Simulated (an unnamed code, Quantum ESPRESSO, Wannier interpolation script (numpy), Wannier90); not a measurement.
# MnPd in the unnamed code and in Quantum ESPRESSO with Wannier90, part 2 of 2

The same cell of MnPd goes through two programs. Which numbers are robust?

unnamed code, and Quantum ESPRESSO with Wannier90; PBE, plane waves, spinors with spin–orbit coupling; Wannier interpolation.

So far. Step 4 (Berry-phase sums): On the meshes from coarse to fine the spin Hall component z:xy at 100 K reads 30, 13 and -2 (hbar/e) S/cm. The value is small, and the last step changes it by about 15. Step 5 (Self-consistent run, Quantum ESPRESSO): The run ends ferromagnetic, in the typed pattern.

In doubt: a PseudoDojo file used here is known to give poor structures and forces (steps 8, 9), which bears on pressures, cells, forces and phonons.

## (8) Wannier90

Level of this step: PBE plane-wave DFT on spinors with spin-orbit coupling, PseudoDojo norm-conserving fully relativistic potentials; Wannier functions (Wannier90).

The subspace is chosen for smoothness across the zone with the frozen states kept; with no localisation steps the functions are the projections of the trial orbitals on that subspace.

Contents of w.win:

```
num_wann = 36
num_bands = 74
exclude_bands = 1-16
dis_win_max = 61.93
dis_froz_max = 20.51
dis_num_iter = 100
dis_conv_tol = 1e-7
dis_mix_ratio = 0.8
num_iter = 0
conv_tol = 1e-6
conv_window = 4
num_print_cycles = 50
guiding_centres = true
spinors = true
spn_formatted = true
write_u_matrices = true
begin projections
f=0.000000,0.000000,0.000000:s;p;d
f=0.500000,0.500000,0.500000:s;p;d
end projections
begin unit_cell_cart
ang
 2.87700000 0.00000000 0.00000000
 0.00000000 2.87700000 0.00000000
 0.00000000 0.00000000 3.58500000
end unit_cell_cart
begin atoms_frac
Mn 0.00000000 0.00000000 0.00000000
Pd 0.50000000 0.50000000 0.50000000
end atoms_frac
mp_grid = 5 5 4
begin kpoints
 0.0000000000 0.0000000000 0.0000000000
 0.0000000000 0.0000000000 0.2500000000
 0.0000000000 0.0000000000 0.5000000000
 ... (the rest of the uniform mesh)
end kpoints
```

Run with:

```bash
$ OMP_NUM_THREADS=1 mpirun -n 2 wannier90.x w > wannier90.out
```

Log:

```text
[excerpt: banners, tables of k-points and intermediate centres left out]
                                    SYSTEM
                                    ------
                              Lattice Vectors (Ang)
                    a_1     2.877000   0.000000   0.000000
                    a_2     0.000000   2.877000   0.000000
                    a_3     0.000000   0.000000   3.585000
                   Unit Cell Volume:      29.67351  (Ang^3)
                        Reciprocal-Space Vectors (Ang^-1)
                    b_1     2.183936   0.000000   0.000000
[...]
 All done: wannier90 exiting
```

Numbers from this step:

| Item | Value |
| --- | --- |
| gauge-invariant spread | 23.87 Å² |
| diagonal spread | 4.44e-5 Å² |
| off-diagonal spread | 18.16 Å² |
| total spread | 42.03 Å² |

Interpolated by postw90 (geninterp) along a path through the zone, the model misses the run's bands near the Fermi energy by 18 meV r.m.s. (78 meV at most).

## (9) Sums over the zone

The same sums are made on Wannier90's model.

A script takes Wannier90's subspace and gauge as they are, with no iterations of its own, and reads the exact spin matrices. Pairs of states closer than 0.02 eV are damped in the spin and orbital sums (the key broadening serves the optics alone). Meshes are rounded to multiples of the Wannier mesh, and the results are averaged over the point group, which imposes its zeros and equalities. The key l_leaves_out drops the listed p shells from the orbital operator. Vectors are given as (σ_yz, σ_zx, σ_xy). The axis is that of the majority spin, which the programs print as a positive magnetization (up less down electrons); the magnetic moment of electrons points against their spin, so papers that count along it give the other sign.

Contents of berry.in:

```
seed = w
model = wannier90
reduce_mesh = true
fermi_energy = 17.50577
temperature = 100
threads = 2
electrons = 17
moments = 0.000 0.000 3.942  -0.000 0.000 0.348
meshes = 20 20 16  40 40 32  60 60 48
outer_window = 9.31 61.93
frozen_window = 9.31 20.51
l_leaves_out = 2 5  # p shells of the metals
broadening = 0.2
plane = -0.5 -0.5 -0.0  1 0 0  0 1 0
plane_points = 61
node_window = 0.2
node_mesh = 14
```

Run with:

```bash
$ python berry.py berry.in
```

Log:

```text
Wannier interpolation of Berry-phase quantities

 bands 74, functions 36, k-points 100 (5 5 4), neighbours 6
 states in the outer window: 69 to 73; frozen: 20 to 24
 subspace: Omega_I = 23.8729 A^2 [...]; least singular value of the projections 2.01e-01; [...]; share on the trial orbitals 0.9923
 total spread 42.0313 A^2
   n      centre (A)                     spread (A^2)
   1    0.0000    0.0000    0.0000     1.6664
   2    0.0000    0.0000    0.0000     1.7305
   3    0.0000    0.0000    0.0000     1.7149
   4    0.0000    0.0000    0.0000     1.7985
   5    0.0000    0.0000    0.0000     1.6321
   6    0.0000    0.0000    0.0000     1.7189
[...]
sums are averaged over 16 operations of the point group (8 with time reversal)
 Fermi level of the model for 17 electrons at 100 K: 17.5076 eV (+2 meV from the typed one)
 model ready after 7 s

 anomalous Hall conductivity at the Fermi level (S/cm)
   mesh            T = 0: yz          zx          xy    |  T: yz          zx          xy       seconds   points summed
   20   20   16          0.0         0.0      -254.1  |         0.0         0.0      -304.0       7.8      6400
   40   40   32          0.0         0.0      -283.8  |         0.0         0.0      -246.8       9.3      7500
   60   60   48          0.0         0.0      -201.5  |         0.0         0.0      -261.3      32.0     19600
 mesh 20 20 16: spin Hall z:xy x:yz y:zx      26.4     -11.5     -39.7; orbital     720.0     728.7    1150.3; Nernst   0.000   0.000  -0.732
 mesh 40 40 32: spin Hall z:xy x:yz y:zx     -11.0      98.0      40.5; orbital     717.8     806.8    1247.8; Nernst   0.000   0.000  -0.402
 mesh 60 60 48: spin Hall z:xy x:yz y:zx       4.4     195.7      12.1; orbital     714.9     700.1    1129.1; Nernst   0.000   0.000  -1.308
 largest part removed by the averaging on the shifted mesh 20 20 16 (noise of model and mesh): ahc 6, shc 52, ohc 42

 at the Fermi level, T = 100 K: states below 17.004, density of states 0.844 /eV a cell
 anomalous Nernst conductivity yz zx xy (A/(m K)):     0.000     0.000    -1.308
 plasma energies xx yy zz (eV):    5.499    5.499    7.367
 spin moment of the model (muB):    0.000    0.000    4.382
 orbital moment about the atoms (muB):   0.0000   0.0000   0.0518
 spin Hall conductivity ((hbar/e) S/cm); rows current, columns field
   x         0.0        0.0        0.0
             0.0        0.0      195.7
             0.0      -12.1        0.0
   y         0.0        0.0     -195.7
             0.0        0.0        0.0
            12.1        0.0        0.0
   z         0.0        4.4        0.0
            -4.4        0.0        0.0
             0.0        0.0        0.0
 orbital (atom-centred) Hall conductivity ((hbar/e) S/cm); rows current, columns field
   x         0.0        0.0        0.0
             0.0        0.0      700.1
             0.0    -1129.1        0.0
   y         0.0        0.0     -700.1
             0.0        0.0        0.0
          1129.1        0.0        0.0
   z         0.0      714.9        0.0
          -714.9        0.0        0.0
             0.0        0.0        0.0
[...]
curvature map on 61 x 61 points: largest |Omega| x y z (A^2)        0.0        0.0        1.8

 touching points of neighbouring bands within 0.2 eV: 8 found (5 s; the search isn't exhaustive)
    k (fractional)              lower band  E-EF (eV)  Chern number
   0.4495  -0.3619   0.0000       16       0.115 line or unresolved
  -0.3619   0.4495   0.0000       16       0.115 line or unresolved
   0.5000   0.0000  -0.4183       17       0.002       -1
   0.0000   0.5000  -0.4183       17       0.002       -1
   0.0000  -0.5000   0.4183       17       0.002       +1
  -0.5000   0.0000   0.4183       17       0.002       +1
  -0.0312  -0.4517   0.5000       17      -0.177 line or unresolved
  -0.4517  -0.0312   0.5000       17      -0.177 line or unresolved

 done after 67 s
```

Elapsed: 68 s, on 2 threads; peak memory 0.45 GiB.

The model follows the run's bands within 1.5 eV of the Fermi energy to 18 meV r.m.s. and 78 meV at worst, inside the 50 and 400 meV that were set as limits.

On the meshes from coarse to fine the Hall conductivity along the spin axis at 100 K reads -304, -247 and -261 S/cm. The last step changes it by about 6 %.

On the meshes from coarse to fine the spin Hall component z:xy at 100 K reads 26, -11 and 4 (hbar/e) S/cm. The value is small, and the last step changes it by about 15.

## (10) The two chains compared

Potentials: norm-conserving in the unnamed code, norm-conserving in Quantum ESPRESSO (the same PseudoDojo files). Cutoffs 1040 and 1115.7 eV, self-consistent meshes 7×7×6 and 7×7×6, smearing 0.05 and 0.05 eV.

| quantity | unnamed code | Quantum ESPRESSO |
| --- | --- | --- |
| Hall conductivity along the spin axis (S/cm) | -295 | -261 |
| spin Hall conductivity ((hbar/e) S/cm) | -2 | 4 |
| miss along the path near the Fermi energy, r.m.s. (eV) | 0.01706 | 0.0185 |

The runs together. The anomalous Hall conductivity by shift of the Fermi energy, zero at the neutral filling:

| shift of the Fermi energy (eV) | unnamed code (S/cm) | Quantum ESPRESSO (S/cm) |
| --- | --- | --- |
| -1.4 | -667 | -2528 |
| -1.2 | -2400 | -2458 |
| -1.0 | -1429 | -1507 |
| -0.8 | -722 | -548 |
| -0.6 | -189 | -225 |
| -0.4 | -317 | -307 |
| -0.2 | -333 | -259 |
| 0.0 | -295 | -261 |
| 0.2 | -458 | -273 |
| 0.4 | -380 | -365 |
| 0.6 | -612 | -629 |
| 0.8 | 256 | 82.1 |
| 1.0 | -302 | -251 |
| 1.2 | -135 | -90.6 |
| 1.4 | -452 | -135 |

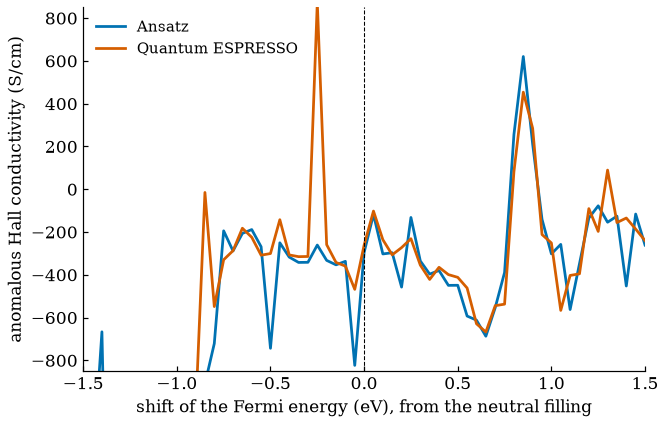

Anomalous Hall conductivity against shift of the Fermi energy.

## (11) By hand

The volume an atom is 14.84 Å³, and its cube root, d = 2.46 Å, serves as a length scale. One conductance quantum over that length gives (e²/h)/d = 3.874×10⁻⁵ S / 2.46×10⁻⁸ cm = 1575 S/cm. The computed -261 S/cm is -0.17 of that. For a sample with a resistivity of 50 μΩ cm (σ = 2×10⁴ S/cm, a value assumed for the example) the Hall angle would be -261/20000 = -1.3 %.

## (12) Outcome

```yaml
hall_conductivity_along_the_spin_axis_dft: -295 S/cm
hall_conductivity_along_the_spin_axis_quantum_espresso: -261 S/cm
spin_hall_conductivity_dft: -2 (hbar/e) S/cm
spin_hall_conductivity_quantum_espresso: 4 (hbar/e) S/cm
```

The Hall conductivities, -295 and -261, differ by 12 % of the larger. At the Fermi energy the spin Hall values are small in both programs, -2 and 4. In doubt for the unnamed code: the Hall value (on a common mesh another Wannier model of this state gives 68.3 against -309 for one component) and the spin Hall value (its sign changes between the meshes; on the coarsest mesh the averaging over the point group removed a part that isn't small against it). A shift of the Fermi energy by ±0.1 eV moves the largest component of the unnamed-code model between -824 and -118 S/cm, so doping, disorder or another functional can change it much. The curve is so steep there that the model's miss of 17 meV alone stands for about 120 S/cm. In doubt for Quantum ESPRESSO: the spin Hall value (its sign changes between the meshes; on the coarsest mesh the averaging over the point group removed a part that isn't small against it). Over the scan the two curves (xy) lie furthest apart at a shift of -1.40 eV (-667 against -2528), which is 60 % of the larger curve's peak; it is a single point of the scan and may be an artefact of the mesh. Both models are summed by one script on like meshes, so this tests the states and the Wannier functions, not the sum. The spin operators differ too: projected for the unnamed code, exact for Quantum ESPRESSO. postw90, at 0 K, on coarse meshes and at the typed Fermi energy, gives a Hall vector of (0, 0, -277) S/cm on 15×15×12; sums at 0 K on such meshes scatter, so these are rough checks. The self-consistent runs give net moments of 4.39 and 4.39 μB a cell. In the results only the spin Hall component with the spin along the moments is given; where spin–orbit splittings are small, it also hangs on the damping of close pairs (0.02 eV here). Only the intrinsic part is computed; wherever there are carriers, scattering adds side-jump and skew parts of either sign. The typed magnetic state was kept; it was not shown to be the lowest, and a real sample may order otherwise.

[Logs and program files are shortened in this print: banners, set-up blocks, solver, clock and traceback lines can be left out without a mark of their own.]

[Logs are printed without paths, hosts, clocks, repeated set-up lines and the standing remarks that a program may print on its own settings, such as how far it seeks lower states.]

[Hosts, paths, dates, database ids (printed as entryN), source tags and the programs' standing remarks are cut or masked in the printed files.]

[Where a cell is said to come from a database of computed structures, the database is the Materials Project.]

[Lattice constants of own cells that a recipe calls measured were typed without a cited source.]

[This study's Quantum ESPRESSO runs used version 7.5.]
